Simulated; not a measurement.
# BeTe (F-43m): band gap by G0W0 on HSE06

How far does one-shot GW move the HSE06 gap of BeTe (F-43m)?

Method: HSE06, then G0W0 on it, plane waves, PAW.

**What was measured.**

- Gap 2.7 eV: absolute (indirect, Gamma to X) gap; bulk crystal (quoted from earlier experiment) (quoted in “The band structure of BeTe - a combined experimental and theoretical study”, 1997, arxiv:cond-mat/9712266).

- Gap 2.8 eV: absolute (indirect, Gamma to X) gap, second literature value; film (quoted from earlier experiment) (quoted in “The band structure of BeTe - a combined experimental and theoretical study”, 1997, arxiv:cond-mat/9712266).

This is a report of a sequence of runs, with most program output left out.

In doubt: masses and optical values from hybrid runs of this build are listed as unsure (step 3), which bears on the screening that GW takes from such a start.

**1. Starting point**

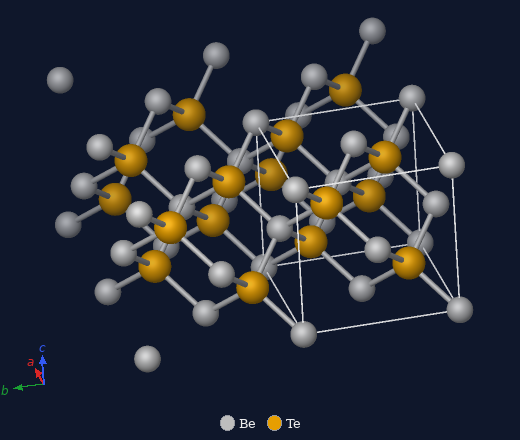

The starting structure, seen from a free direction (beryllium light grey, tellurium orange). 2×2×1 cells are drawn. This picture shows the conventional cell, with its axes. Bonds to atoms that aren't drawn are left out. Some periodic images of atoms are drawn too.

The cell and positions are those that the Materials Project relaxed with its own functionals (PBE, PBE+U or r2SCAN), kept fixed. Spin-orbit coupling is left out unless a step names it.

**2. HSE06 levels on the mesh and at the corners of the zone**

HSE06 mixes in a quarter of exact exchange at short range. Exchange couples all pairs of k points, which makes a full band path dear, so levels are read on the mesh and at chosen points.

This step: DFT, HSE06, plane waves, PAW; PAW set soft_1.

Contents of input.yaml:

```yaml
crystal:
  lattice:
    - [0.0, 2.8314587876, 2.8314587876]
    - [2.8314587876, 0.0, 2.8314587876]
    - [2.8314587876, 2.8314587876, 0.0]
  atoms:
    - { symbol: Be, position: [0.0, 0.0, 0.0] }
    - { symbol: Te, position: [0.75, 0.75, 0.75] }
kpoints:
  mp_grid: { grid: [4, 4, 4] }
  band_path:
    path:
      - [0.0, 0.0, 0.0]
      - [-0.5, -0.5, 0.0]
      - [-0.375, -0.375, 0.25]
      - [-0.375, 0.0, 0.375]
      - [0.0, 0.0, 0.5]
      - [-0.5, -0.25, 0.25]
    npoints: 1
hamiltonian:
  xc: hse06
  pseudopotentials: { kind: paw, paw: { folder: soft_1 } }
scf:
  occupations: { method: fixed }
  n_extra_bands: 4
output:
  eigenvalues: true
```

Started as:

```
dft run input.yaml --threads 3 --pin off --max-ram 92160MiB --backend cuda --events-out ev --progress --plain --runs-dir out --devices 1 --max-vram 13GiB
```

It took 17 s on 1 × NVIDIA H100 80GB HBM3 (shared by 6 runs) with 3 threads of AMD EPYC 7R13 (Zen 3), shared host; peak memory 1 GiB; 12 s of CPU time.

This step gave:

- gap: 2.715 eV
- valence top at: Γ
- conduction bottom at: X
- least direct gap: 4.491 eV
- exact-exchange fraction: 0.25

The gap is indirect, with the least direct gap 1.78 eV higher.

**3. G0W0 on the 6×6×6 mesh**

Now the one-shot GW correction: screening in the RPA, then the self-energy of the levels asked for. This step takes PAW set soft_1 files.

This step: G0W0 on HSE06, plane waves, PAW; PAW set soft_1.

input.yaml, the sections that differ from step 2:

```yaml
kpoints:
  mp_grid: { grid: [6, 6, 6] }
scf:
  occupations: { method: fixed }
gw:
  n_empty_bands: 135
  ecut_chi: 120
  qp_bands: [v2, c2]
  qp_kpoints: band_edges
  screening: { model: contour_deformation }
# crystal, hamiltonian: as in step 2
# output: removed
```

Run time: 39 s. Hardware: 1 × NVIDIA H100 80GB HBM3 (shared by 6 runs) with 3 threads; peak memory 1.3 GiB; 45 s of CPU time.

This step gave:

```yaml
bands_summed: 144
rpa_eps_infinity_on_this_mesh_eigenvalues: 6.008, 6.008, 6.008
plane_waves_in_the_screening_matrix: 137
q_points_in_the_mesh: 216
g0w0_gap_on_the_mesh: 3.113 eV
k_of_the_valence_top: 0, 0, 0
k_of_the_conduction_bottom: 0, -0.5, -0.5
starting_gap_on_the_mesh: 2.701 eV
z_at_the_valence_top: 0.8121
z_at_the_conduction_bottom: 0.8233
least_direct_g0w0_gap_on_the_computed_points: 5.022 eV
```

The gap on the mesh goes from 2.70 eV to 3.11 eV, a correction of +0.41 eV. Between the two edge states, bare exchange in place of the xc potential would open the gap by 4.95 eV, and correlation takes back 4.54 eV.

Limits: finite bands, cutoff and mesh; no spin-orbit coupling. v1 is the top filled band, c1 the lowest empty one. The levels before and after the correction (eV, zero at the valence-band top of each column):

|  | conduction bottom | valence top |
| --- | --- | --- |
| HSE06 | 2.70 | 0.00 |
| G0W0 | 3.11 | 0.00 |

|  | level | occupation | energy (eV) |
| --- | --- | --- | --- |
| HSE06 | Γ v2-v1 | 2 | 0.000 |
| HSE06 | Γ c1-c2 | 0 | 4.484 |
| HSE06 | (0 -0.5 -0.5) v2-v1 | 2 | -2.809 |
| HSE06 | (0 -0.5 -0.5) c1 | 0 | 2.701 |
| HSE06 | (0 -0.5 -0.5) c2 | 0 | 3.395 |
| G0W0 | Γ v2-v1 | 2 | 0.000 |
| G0W0 | Γ c1-c2 | 0 | 5.022 |
| G0W0 | (0 -0.5 -0.5) v2-v1 | 2 | -2.802 |
| G0W0 | (0 -0.5 -0.5) c1 | 0 | 3.113 |
| G0W0 | (0 -0.5 -0.5) c2 | 0 | 3.837 |

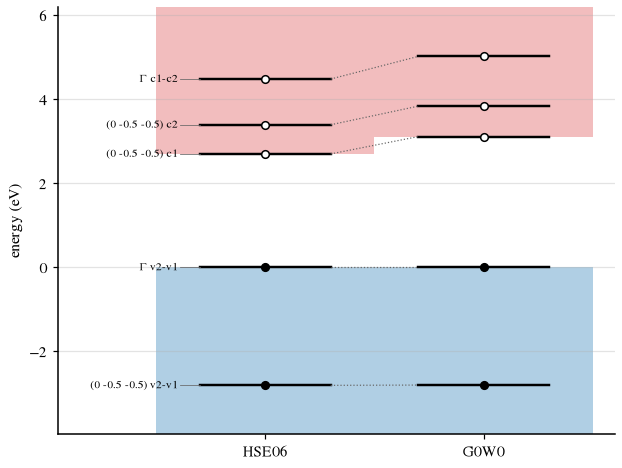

Levels before and after the correction. Shaded: valence and conduction bands. Filled marks are occupied levels, open marks empty ones.

The parts of the quasiparticle energy at the two band edges (eV; QP = start + Σx + Σc − Vxc):

| run | edge | start | Σx | Σc | Vxc | Z | QP |
| --- | --- | --- | --- | --- | --- | --- | --- |
| G0W0 | valence top | 6.72 | -16.09 | 0.93 | -14.74 | 0.81 | 6.31 |
| G0W0 | conduction bottom | 9.42 | -5.37 | -3.60 | -8.98 | 0.82 | 9.43 |

For a hybrid start, Vxc holds its share of exact exchange.

**4. Summary of results**

| Quantity | Value |
| --- | --- |
| HSE06 gap | 2.72 eV, indirect |
| G0W0 gap on the mesh | 3.11 eV, from k = Γ to k = (0.000, -0.500, -0.500) |
| GW settings | 6×6×6 mesh, 135 empty bands, screening to 120 eV, PAW set soft_1 files |
| known limits | not at the basis limit; no spin-orbit coupling |

In words: G0W0 changes the gap by +0.41 eV, from 2.70 eV to 3.11 eV on the mesh: the valence edge shifts by −0.41 eV and the conduction edge by +0.002 eV on the run's own scale. Z is 0.81 and 0.82 at the edges, as usual for well-defined quasiparticles. The GW step took 39 s, about 2.3 times the 17 s of the HSE06 step. Bands and cutoff are finite, so the gap is not at the basis limit. The miss can reach some tenths of an eV and take either sign; the mesh is an error of its own. Against experiment, by G0W0@HSE06: the gap of 3.11 eV lies +0.41 eV from the measured 2.7 eV (indirect, quoted 1997); the gap of 3.11 eV lies +0.31 eV from the measured 2.8 eV (indirect, quoted 1997). The calculation has static nuclei and no excitons; a measured gap holds zero-point and thermal motion, which mostly lowers it. With atoms this heavy the missing spin-orbit coupling can matter too.

[Paths, hosts, dates, memory and timing lines, banners, echoed tables and standing remarks are left out of the program output.]

[Logs are printed without paths, hosts, clocks, repeated set-up lines and the standing remarks that a program may print on its own settings, such as how far it seeks lower states.]

[Runs of the session that timed out or met a known fault of the program may be left out.]

[Cells called generated may have been cut or substituted from an entry of the Crystallography Open Database or the Materials Project.]

[Hosts, paths, dates, database ids (printed as entryN), source tags and the programs' standing remarks are cut or masked in the printed files.]
